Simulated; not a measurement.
## BN: 9 runs along one coordinate

System: BN (P2₁/c, 8 atoms in the cell).
Method: DFT PBE, scalar-relativistic, plane waves, PAW, PAW set soft_1, no spin polarisation.

The 9 runs differ only in the geometry, by a strain of the cell at fixed fractional positions. Against run 5, the strain is εxz = 0.01 η and εzz = η. The structure derives from a Materials Project entry.

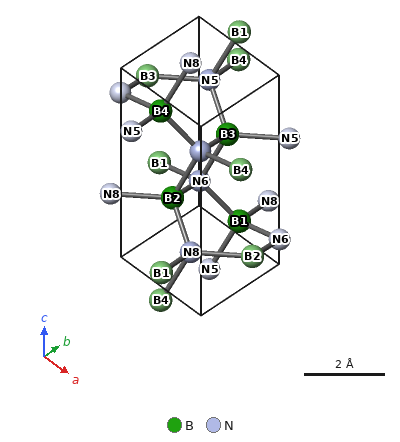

Figure 1. The structure of run 5 (ball-and-stick view of the cell of the calculation, set on other vectors, seen slightly off an axis; neighbours outside the cell are drawn fainter; atoms are numbered from 1 in the order of the input). An atom can appear more than once, as a periodic image.

**Input of run 5**
```yaml
crystal:
  lattice:
    - [4.4226829661, 0.0, -0.0773969519]
    - [0.0, 4.4226829661, 0.0]
    - [-0.0446108864, 0.0, 2.5491935092]
  atoms:
    - { symbol: B, position: [0.1742811368, 0.8257188632, 0.5] }
    - { symbol: B, position: [0.3257188632, 0.3257188632, 0.0] }
    - { symbol: B, position: [0.6742811368, 0.6742811368, 0.0] }
    - { symbol: B, position: [0.8257188632, 0.1742811368, 0.5] }
    - { symbol: "N", position: [0.8126115048, 0.8126115048, 0.5] }
    - { symbol: "N", position: [0.3126115048, 0.6873884952, 0.0] }
    - { symbol: "N", position: [0.6873884952, 0.3126115048, 0.0] }
    - { symbol: "N", position: [0.1873884952, 0.1873884952, 0.5] }
basis:
  ecutwfc: 520.0
kpoints:
  mp_grid: { grid: [6, 6, 10] }
hamiltonian:
  xc: pbe
  pseudopotentials: { kind: paw, paw: { folder: soft_1 } }
scf:
  occupations: { method: gaussian, width: 0.05 }
output:
  forces: true
  stress: true
  eigenvalues: true
```

Command:
```bash
dft run input.yaml --threads 2 --pin off --max-ram 4096MiB --backend cpu --events-out ev --progress --plain --runs-dir out
```

Lattice vectors (Å) and fractional positions of run 5:
```
   4.422683    0.000000   -0.077397
   0.000000    4.422683    0.000000
  -0.044611    0.000000    2.549194
B   0.174281  0.825719  0.500000
B   0.325719  0.325719 -0.000000
B   0.674281  0.674281  0.000000
B   0.825719  0.174281  0.500000
N   0.812612  0.812612  0.500000
N   0.312612  0.687388 -0.000000
N   0.687388  0.312612 -0.000000
N   0.187388  0.187388  0.500000
```

Run 7 differs from it as follows:
```diff
-    - [-0.0446108864, 0.0, 2.5491935092]
+    - [-0.0446108864, 0.0, 2.6893991522]
```

**Results, with one run withheld**

| run | strain parameter η (%) | free energy per atom, from the lowest run given (meV) | pressure (GPa) | gap on the mesh (eV) |
| --- | --- | --- | --- | --- |
| 1 | −11.0034 | 296.88 | 61.79 | 4.25 |
| 2 | −8.2525 | 156.91 | 42.16 | 4.59 |
| 3 | −5.5017 | 65.80 | 25.67 | 4.75 |
| 4 | −2.7508 | 15.73 | 11.85 | 4.81 |
| 5 | 0.0000 | 0.00 | 0.30 | 4.79 |
| 6 | 2.7508 | 12.85 | −9.32 | 4.77 |
| 7 | 5.5017 | ? | ? | ? |
| 8 | 8.2525 | 105.11 | −23.86 | 4.73 |
| 9 | 11.0034 | 176.55 | −29.23 | 4.11 |

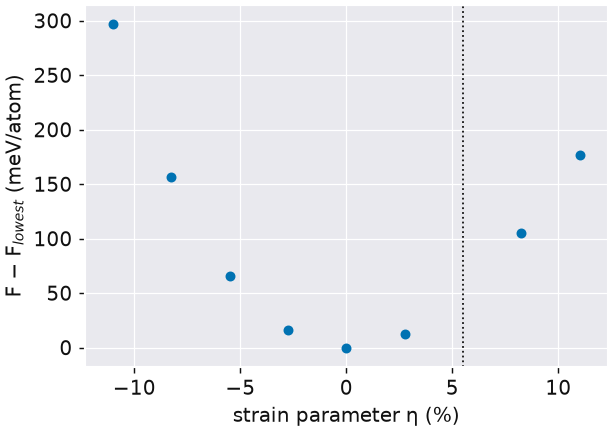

Figure 2. Free energy per atom of the runs given; the dotted line marks run 7.

Fit the runs given and predict run 7.

A cubic polynomial in the coordinate, fitted to the 8 runs given, misses them by at most 1.45 meV per atom. With x = η + 0.6877, it reads F = 0.14837 − 2.8593 x + 2.0472 x² − 0.0443 x³ (meV per atom). At run 7 it gives 50.37 meV per atom, and the run itself gives 49.31. The fit has its minimum at η = 0.0272 %. The fit misses that run by 1.06 meV per atom. The gap on the mesh lies between 4.11 eV (run 9) and 4.81 eV (run 4); run 7 has 4.75 eV. These are gaps of this functional on this mesh, which can miss the band edges; they aren't the measured gap.

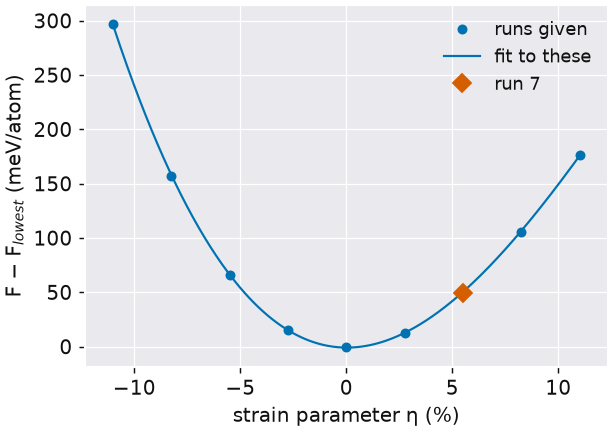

Figure 3. The fit and the withheld run.

**Output, shortened to warnings, some set-up lines, iterations and results (run 7)**
```
Basis set: ecut = 520 eV, 1409 PW (Γ), exchange–correlation on 72×72×48 points (8 copies of the dense FFT grid, shifted against one another)
Symmetry: 4 space group operations
k-points: 128 of 360
Initial density: superposition of atomic densities (chi_scale 0.1, normalization cell, long waves kept (reshape's long-wave potential 0.00 eV rms))
[...]
SCF iter   1: F=—  HF=-2170.402191 eV  |F-HF|=—  |Δ(HF+E_count)|=         —  Δρ=1.33e-1  dr2=8.15e0  ethr=3.10e-3  ⟨swp⟩=5.3  Hψ=13910  notcnv=0
SCF iter   2: F=—  HF=-2168.096292 eV  |F-HF|=—  |Δ(HF+E_count)|=    2.31e0  Δρ=6.17e-2  dr2=1.12e0  ethr=3.10e-3  ⟨swp⟩=3.0  Hψ=7396  notcnv=0  defer=360
SCF iter   3: F=—  HF=-2167.868833 eV  |F-HF|=—  |Δ(HF+E_count)|=   2.27e-1  Δρ=2.24e-2  dr2=1.56e-1  ethr=3.10e-3  ⟨swp⟩=2.1  Hψ=5027  notcnv=0  defer=356
SCF iter   4: F=—  HF=-2167.863141 eV  |F-HF|=—  |Δ(HF+E_count)|=   5.69e-3  Δρ=9.75e-3  dr2=3.33e-2  ethr=4.89e-4  ⟨swp⟩=1.2  Hψ=2746  notcnv=0  defer=356
SCF iter   5: F=—  HF=-2167.860884 eV  |F-HF|=—  |Δ(HF+E_count)|=   2.26e-3  Δρ=2.02e-3  dr2=1.46e-3  ethr=1.04e-4  ⟨swp⟩=3.0  Hψ=5366  notcnv=0  defer=228
SCF iter   6: F=—  HF=-2167.860979 eV  |F-HF|=—  |Δ(HF+E_count)|=   9.53e-5  Δρ=2.35e-4  dr2=2.17e-5  ethr=4.56e-6  ⟨swp⟩=2.0  Hψ=4764  notcnv=0  defer=228
SCF iter   7: F=—  HF=-2167.861001 eV  |F-HF|=—  |Δ(HF+E_count)|=   2.14e-5  Δρ=1.61e-5  dr2=9.80e-8  ethr=3.13e-10  ⟨swp⟩=9.4  Hψ=17680  notcnv=0
SCF iter   8: F=-2167.861001 eV  HF=-2167.861001 eV  |F-HF|=1.41e-10  |Δ(HF+E_count)|=   1.07e-7  Δρ=1.02e-6  dr2=3.78e-10  ethr=3.06e-10  ⟨swp⟩=2.0  Hψ=10076  notcnv=0
SCF 1 converged in 8 iterations: F = -2167.861001 eV  dr2 = 3.78e-10
SCF converged after 8 iterations
Free energy (F): -2167.861001 eV
Harris-Foulkes:  -2167.861001 eV  (|F-HF|=1.41e-10)
Internal energy: -2167.861001 eV  (E = F + TS)
E sigma→0 (E₀):  -2167.861001 eV
Fermi energy:    12.125411 eV
--- Per-component energies (eV) ---
  E_band       = 64.602076
  E_kinetic    = 718.569045
  E_local      = -731.578719  (includes V_loc(G=0)·N_el)
  E_nonlocal   = 168.336102
  E_hartree    = 228.303572
  E_xc         = -368.570545
  E_vxc        = -455.390157  (∫ρ·V_xc dr)
  E_paw        = -825.254763  (= ΣΔE_a)
  E_vpaw       = -91.941010  (= ΣTr[D̂ρ^β])
  E_aug_tail   = -0.000141  (compensation charges beyond the density's cutoff)
  E_ewald      = -1357.665553
  E_smearing   = -0.000000  (= −TS)
  E_closure    = -0.000000  (closes the sum)
  Σ components = -2167.861001   (vs F -2167.861001, Δ=0.00e0)
--- Forces (eV/Å), atoms counted from 1 ---
  atom   1  B     -0.00347672     0.00602752     0.03869558
  atom   2  B      0.00347672     0.00602752    -0.03869558
  atom   3  B     -0.00347672    -0.00602752     0.03869558
  atom   4  B      0.00347672    -0.00602752    -0.03869558
  atom   5  N     -0.16780797    -0.15730151     0.06104451
  atom   6  N     -0.16780797     0.15730151     0.06104451
  atom   7  N      0.16780797    -0.15730151    -0.06104451
  atom   8  N      0.16780797     0.15730151    -0.06104451
  max |Σ_I F_I| component: 5.55e-17 eV/Å
--- Stress (GPa, compression-positive) ---
       -3.817908      -0.000000      10.744799
       -0.000000      -4.120074       0.000000
       10.744799       0.000000     -43.928902
  P = ⅓ Tr σ = -17.2890 GPa (-172.890 kbar)
```

Cost: 9 timed runs behind this (PBE single point; inputs of 8 atoms) took 11 to 15 s of wall time each (median 12 s), on 2 threads of Arm Neoverse N1. The hosts were shared, and the program was a development build.
